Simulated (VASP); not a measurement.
# CeZn₃P₃: which moments are parallel?

CeZn₃P₃, hexagonal, space group P6₃/mmc (No. 194). Collinear spins, PBE+U in VASP. Arrows show the moments; their direction in space is only a way to draw them. Other atoms are drawn small. Thin lines mark a cell that repeats in the calculation.

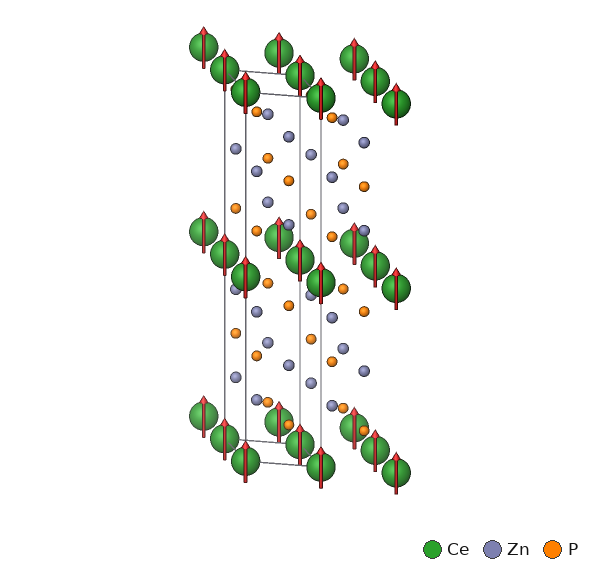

The Ce atoms carry 0.98 μB each, as VASP attributes them to the atoms. All Ce moments point the same way: the order is ferromagnetic. Whether this order is the lowest in energy takes runs of other orders to tell.

Cost of the run (VASP, SCF, PBE+U, spin-polarised, CeZn3P3, 14 atoms, k-mesh 10×10×2, cutoff 350 eV): 7 min of wall time on 4 MPI ranks of AMD EPYC 7R43 (Zen 3), shared host.
